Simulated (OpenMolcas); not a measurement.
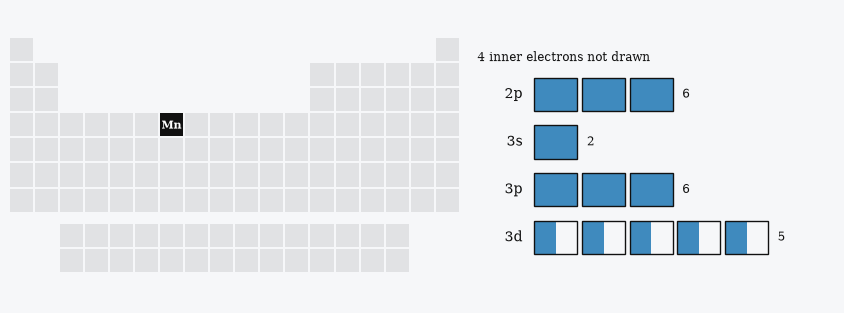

Left, the place of manganese in the periodic table; right, the outer shells of the leading configuration of the lowest level: a box for each of the 2l + 1 orbitals, shaded by the share of the shell that is filled, with the electron count at the right.

**Run report: Mn²⁺, multiconfigurational calculation (part 1 of 2)**

Mn²⁺, among 4 point charges of −2 e at 1.81 Å, tetrahedron (Td), whose field is part of the energies. Computed at this level: state-averaged CASSCF, active space 5 electrons in the shell 3d, basis ANO-RCC-VDZP, DKH2 scalar Hamiltonian, spin-orbit coupling by RASSI with atomic mean-field integrals (OpenMolcas).

**Input file**
```
&GATEWAY
Coord
1

Mn 0.0 0.0 0.0
Basis=ANO-RCC-VDZP
Group=NoSym
NoMove
AngMom=0.0 0.0 0.0
AMFI
XField
4 Angstrom 0
1.045004 1.045004 1.045004 -2.000000
1.045004 -1.045004 -1.045004 -2.000000
-1.045004 1.045004 -1.045004 -2.000000
-1.045004 -1.045004 1.045004 -2.000000
&SEWARD
&RASSCF
FileOrb=start.orb
Symmetry=1
Spin=6
nActEl=5 0 0
Inactive=9
Ras2=5
CIRoot=1 1 1
SDav=1
CIMx=300
Iter=120 100
PrWF=0.3
OrbListing=Nothing
MaxOrb=0
>>> COPY $Project.JobIph JOB001
&RASSCF
FileOrb=start.orb
Symmetry=1
Spin=4
nActEl=5 0 0
Inactive=9
Ras2=5
CIRoot=24 24 1
SDav=24
CIMx=300
Iter=120 100
PrWF=0.3
OrbListing=Nothing
MaxOrb=0
>>> COPY $Project.JobIph JOB002
&RASSCF
FileOrb=start.orb
Symmetry=1
Spin=2
nActEl=5 0 0
Inactive=9
Ras2=5
CIRoot=75 75 1
SDav=75
CIMx=300
Iter=120 100
PrWF=0.3
OrbListing=Nothing
MaxOrb=0
>>> COPY $Project.JobIph JOB003
&RASSI
NrOfJobIphs=3 1 24 75
1
1 2 3 4 5 6 7 8 9 10 11 12 13 14 15 16 17 18 19 20 21 22 23 24
1 2 3 4 5 6 7 8 9 10 11 12 13 14 15 16 17 18 19 20 21 22 23 24 25 26 27
28 29 30 31 32 33 34 35 36 37 38 39 40 41 42 43 44 45 46 47 48 49 50 51
52 53 54 55 56 57 58 59 60 61 62 63 64 65 66 67 68 69 70 71 72 73 74 75
IphNames
JOB001
JOB002
JOB003
EJob
SpinOrbit
DIPRint=1.0
SOCoupling=1000.0
Subsets=2
Property=9
'ANGMOM' 1 'ANGMOM' 2 'ANGMOM' 3 'MLTPL  1' 1 'MLTPL  1' 2 'MLTPL  1' 3
'AMFI' 1 'AMFI' 2 'AMFI' 3
SOProperty=3
'ANGMOM' 1 'ANGMOM' 2 'ANGMOM' 3
```

The file start.orb holds starting orbitals from an earlier step. A driver script formed the levels outside the program, from RASSI's spin-orbit matrix and the active-space energies, averaged over the components of each term or state.

Launched with:
```bash
OMP_NUM_THREADS=1 MOLCAS_MEM=1689 MOLCAS_PROJECT=a pymolcas a.inp > a.log  # once for each step of the input, in one work folder
```

**Output (extracts)**
```
--- SEWARD ---
Basis set label: MN.ANO-RCC...5S4P2D1F.

      Electronic valence basis set:
      ------------------
      Associated Effective Charge  25.000000 au
      Associated Actual Charge     25.000000 au
      Nuclear Model: Point charge

      Shell  nPrim  nBasis  Cartesian Spherical Contaminant
         s      21       5        X
         p      15       4        X
         d      10       2                 X
         f       6       1                 X
                  Relativistic Douglas-Kroll-Hess integrals:
                    - DKH order of Hamiltonian: 2
                    - DKH order of Properties : 0
                  Atomic mean-field integrals
--- RASSCF ---
Wave function specifications:
      -----------------------------

      Number of closed shell electrons          18
      Number of electrons in active shells       5
      Max number of holes in RAS1 space          0
      Max nr of electrons in RAS3 space          0
      Number of inactive orbitals                9
      Number of active orbitals                  5
      Number of secondary orbitals              20
      Spin quantum number                      2.5
      State symmetry                             1
Orbital specifications:
      -----------------------

      Symmetry species                           1
                                                 a
      Frozen orbitals                            0
      Inactive orbitals                          9
      Active orbitals                            5
      RAS1 orbitals                              0
      RAS2 orbitals                              5
      RAS3 orbitals                              0
      Secondary orbitals                        20
      Deleted orbitals                           0
      Number of basis functions                 34
      Number of CSFs                             1
      Number of root(s) required                 1
      Iter CI   SX   CI       RASSCF       Energy    max ROT     max BLB   max BLB  Level Ln srch  Step   QN
          iter iter root      energy       change     param      element    value   shift minimum  type update
 Nr of preliminary CI iterations:   1
      Total energies have been shifted. Add                -1000.00 au
        1   1    7    1  -161.26928352    0.00E+00  -7.02E-02   13  26 1  9.83E-02*  0.39   0.00    SX    NO
        2   1    7    1  -161.30483757   -3.56E-02*  4.16E-02    9  22 1  7.56E-02*  0.48   0.00    SX    NO
        3   1    7    1  -161.31161680   -6.78E-03* -1.27E-02    8  21 1 -3.22E-02*  0.42   0.00    SX    NO
        4   1    7    1  -161.31307925   -1.46E-03*  9.76E-03    9  22 1  1.34E-02*  0.44   0.00    SX    NO
        5   1    6    1  -161.31342196   -3.43E-04* -4.18E-03    8  21 1 -8.75E-03*  0.43   0.90    QN   YES
        6   1    6    1  -161.31352314   -1.01E-04* -2.01E-03    9  22 1 -2.41E-03*  0.43   1.48    LS   YES
        7   1    6    1  -161.31353518   -1.20E-05*  5.58E-04   10  23 1 -8.80E-04*  0.43   1.01    QN   YES
        8   1    5    1  -161.31353739   -2.21E-06* -2.40E-04   10  23 1 -2.37E-04*  0.43   1.33    QN   YES
        9   1    5    1  -161.31353769   -2.95E-07*  4.53E-05   14  27 1  5.78E-05   0.43   1.12    QN   YES
       10   1    4    1  -161.31353770   -9.73E-09  -5.05E-06   14  27 1  7.14E-06   0.43   1.12    QN   YES
      Convergence after 10 iterations
       11   1    4    1  -161.31353770   -2.67E-10  -5.05E-06    9  10 1 -1.96E-06   0.43   1.12    QN   YES
      Natural orbitals and occupation numbers for root  1
      sym 1:   1.000000   1.000000   1.000000   1.000000   1.000000
::    RASSCF root number  1 Total energy:  -1161.31353770
--- RASSCF ---
Wave function specifications:
      -----------------------------

      Number of closed shell electrons          18
      Number of electrons in active shells       5
      Max number of holes in RAS1 space          0
      Max nr of electrons in RAS3 space          0
      Number of inactive orbitals                9
      Number of active orbitals                  5
      Number of secondary orbitals              20
      Spin quantum number                      1.5
      State symmetry                             1
Orbital specifications:
      -----------------------

      Symmetry species                           1
                                                 a
      Frozen orbitals                            0
      Inactive orbitals                          9
      Active orbitals                            5
      RAS1 orbitals                              0
      RAS2 orbitals                              5
      RAS3 orbitals                              0
      Secondary orbitals                        20
      Deleted orbitals                           0
      Number of basis functions                 34
      Number of CSFs                            24
      Number of root(s) required                24
      Iter CI   SX   CI       RASSCF       Energy    max ROT     max BLB   max BLB  Level Ln srch  Step   QN
          iter iter root      energy       change     param      element    value   shift minimum  type update
 Nr of preliminary CI iterations:   1
      Total energies have been shifted. Add                -1000.00 au
        1   1    6    0  -161.13380276    0.00E+00  -1.54E-02   12  25 1 -2.31E-02*  0.43   0.00    SX    NO
        2   1    7    0  -161.13541405   -1.61E-03*  4.12E-03    9  20 1 -2.75E-02*  0.40   0.00    SX    NO
        3   1    6    0  -161.13568716   -2.73E-04* -3.43E-03    9  20 1  6.47E-03*  0.41   0.00    SX    NO
        4   1    6    0  -161.13575057   -6.34E-05*  1.61E-03    9  20 1 -6.05E-03*  0.40   0.00    SX    NO
        5   1    6    0  -161.13576711   -1.65E-05*  6.51E-04    9  20 1  2.36E-03*  0.41   0.69    QN   YES
        6   1    5    0  -161.13577303   -5.92E-06*  4.05E-04   13  18 1  2.28E-04*  0.41   1.13    QN   YES
        7   1    5    0  -161.13577348   -4.53E-07*  1.98E-04    9  20 1 -1.11E-04*  0.41   1.49    LS   YES
        8   1    5    0  -161.13577353   -5.48E-08* -6.18E-05    9  20 1 -1.53E-04*  0.41   1.00    QN   YES
        9   1    4    0  -161.13577356   -2.98E-08*  1.91E-05   14  27 1  2.68E-05   0.41   1.21    QN   YES
       10   1    3    0  -161.13577357   -1.32E-09  -2.44E-06    9  20 1  5.29E-06   0.41   1.07    QN   YES
      Convergence after 10 iterations
       11   1    3    0  -161.13577357   -3.55E-11  -2.44E-06    9  20 1  1.57E-06   0.41   1.07    QN   YES
      Natural orbitals and occupation numbers for root  1
      sym 1:   0.533021   1.473714   1.153956   0.846170   0.993138
      Natural orbitals and occupation numbers for root  2
      sym 1:   0.920499   0.465693   1.540276   0.987396   1.086135
      Natural orbitals and occupation numbers for root  3
      sym 1:   0.850719   1.149607   0.989159   0.532587   1.477928
::    RASSCF root number  1 Total energy:  -1161.17587355
::    RASSCF root number  2 Total energy:  -1161.17587355
::    RASSCF root number  3 Total energy:  -1161.17587355
::    RASSCF root number  4 Total energy:  -1161.17437332
::    RASSCF root number  5 Total energy:  -1161.17437332
::    RASSCF root number  6 Total energy:  -1161.17437332
::    RASSCF root number  7 Total energy:  -1161.17297701
::    RASSCF root number  8 Total energy:  -1161.17206821
::    RASSCF root number  9 Total energy:  -1161.17206821
::    RASSCF root number 10 Total energy:  -1161.14772970
::    RASSCF root number 11 Total energy:  -1161.14772970
::    RASSCF root number 12 Total energy:  -1161.14772970
::    RASSCF root number 13 Total energy:  -1161.14131750
::    RASSCF root number 14 Total energy:  -1161.14131750
::    RASSCF root number 15 Total energy:  -1161.14131750
::    RASSCF root number 16 Total energy:  -1161.13766029
::    RASSCF root number 17 Total energy:  -1161.13766029
::    RASSCF root number 18 Total energy:  -1161.07978679
::    RASSCF root number 19 Total energy:  -1161.07978679
::    RASSCF root number 20 Total energy:  -1161.07978679
::    RASSCF root number 21 Total energy:  -1161.07735409
::    RASSCF root number 22 Total energy:  -1161.07735409
::    RASSCF root number 23 Total energy:  -1161.07735409
::    RASSCF root number 24 Total energy:  -1161.07682676
--- RASSCF ---
Wave function specifications:
      -----------------------------

      Number of closed shell electrons          18
      Number of electrons in active shells       5
      Max number of holes in RAS1 space          0
      Max nr of electrons in RAS3 space          0
      Number of inactive orbitals                9
      Number of active orbitals                  5
      Number of secondary orbitals              20
      Spin quantum number                      0.5
      State symmetry                             1
Orbital specifications:
      -----------------------

      Symmetry species                           1
                                                 a
      Frozen orbitals                            0
      Inactive orbitals                          9
      Active orbitals                            5
      RAS1 orbitals                              0
      RAS2 orbitals                              5
      RAS3 orbitals                              0
      Secondary orbitals                        20
      Deleted orbitals                           0
      Number of basis functions                 34
      Number of CSFs                            75
      Number of root(s) required                75
      Iter CI   SX   CI       RASSCF       Energy    max ROT     max BLB   max BLB  Level Ln srch  Step   QN
          iter iter root      energy       change     param      element    value   shift minimum  type update
 Nr of preliminary CI iterations:   1
      Total energies have been shifted. Add                -1000.00 au
        1   1    6    0  -161.03028784    0.00E+00  -7.30E-03   12  25 1 -1.09E-02*  0.41   0.00    SX    NO
        2   1    7    0  -161.03084453   -5.57E-04*  2.18E-03    9  20 1 -1.68E-02*  0.39   0.00    SX    NO
        3   1    6    0  -161.03094500   -1.00E-04*  1.73E-03    9  20 1  4.54E-03*  0.40   0.00    SX    NO
        4   1    6    0  -161.03097058   -2.56E-05* -8.86E-04    9  20 1 -4.05E-03*  0.39   0.00    SX    NO
        5   1    6    0  -161.03097790   -7.32E-06*  3.33E-04    9  20 1  1.75E-03*  0.39   0.67    QN   YES
        6   1    5    0  -161.03098088   -2.99E-06*  1.88E-04   10  19 1  1.13E-04*  0.39   1.09    QN   YES
        7   1    5    0  -161.03098106   -1.71E-07*  1.13E-04    9  20 1 -6.93E-05   0.39   1.60    LS   YES
        8   1    5    0  -161.03098108   -2.80E-08* -2.73E-05    9  20 1 -9.46E-05   0.39   1.00    QN   YES
        9   1    4    0  -161.03098109   -1.06E-08*  6.81E-06   12  25 1  1.01E-05   0.39   1.17    QN   YES
       10   1    3    0  -161.03098109   -3.05E-10  -9.08E-07    9  20 1  2.58E-06   0.39   1.08    QN   YES
      Convergence after 10 iterations
       11   1    3    0  -161.03098109   -6.37E-12  -9.08E-07    9  20 1  7.39E-07   0.39   1.08    QN   YES
      Natural orbitals and occupation numbers for root  1
      sym 1:   0.556427   1.469904   1.438919   0.550264   0.984486
      Natural orbitals and occupation numbers for root  2
      sym 1:   0.554081   1.467833   1.442803   0.987048   0.548236
      Natural orbitals and occupation numbers for root  3
      sym 1:   0.984043   1.440365   1.468398   0.549884   0.557310
::    RASSCF root number  1 Total energy:  -1161.11737001
::    RASSCF root number  2 Total energy:  -1161.11737001
::    RASSCF root number  3 Total energy:  -1161.11737001
::    RASSCF root number  4 Total energy:  -1161.11681748
::    RASSCF root number  5 Total energy:  -1161.11541573
::    RASSCF root number  6 Total energy:  -1161.11541573
::    RASSCF root number  7 Total energy:  -1161.11541573
::    RASSCF root number  8 Total energy:  -1161.11444660
::    RASSCF root number  9 Total energy:  -1161.11444660
::    RASSCF root number 10 Total energy:  -1161.11444660
::    RASSCF root number 11 Total energy:  -1161.11376294
::    RASSCF root number 12 Total energy:  -1161.11376294
::    RASSCF root number 13 Total energy:  -1161.11336402
::    RASSCF root number 14 Total energy:  -1161.09429019
::    RASSCF root number 15 Total energy:  -1161.09429019
::    RASSCF root number 16 Total energy:  -1161.09429019
::    RASSCF root number 17 Total energy:  -1161.08742269
::    RASSCF root number 18 Total energy:  -1161.08742269
::    RASSCF root number 19 Total energy:  -1161.08290922
::    RASSCF root number 20 Total energy:  -1161.08189538
::    RASSCF root number 21 Total energy:  -1161.08189538
::    RASSCF root number 22 Total energy:  -1161.08189538
::    RASSCF root number 23 Total energy:  -1161.07775191
::    RASSCF root number 24 Total energy:  -1161.07775191
::    RASSCF root number 25 Total energy:  -1161.07775191
::    RASSCF root number 26 Total energy:  -1161.06918673
::    RASSCF root number 27 Total energy:  -1161.06918673
::    RASSCF root number 28 Total energy:  -1161.06918673
::    RASSCF root number 29 Total energy:  -1161.06702302
::    RASSCF root number 30 Total energy:  -1161.06702302
```

(Continued in part 2.) Outcome of the run: converged.

Cost: the OpenMolcas run behind this took 27 s on one thread of Arm Neoverse V1. The host was shared, so the time is rough.
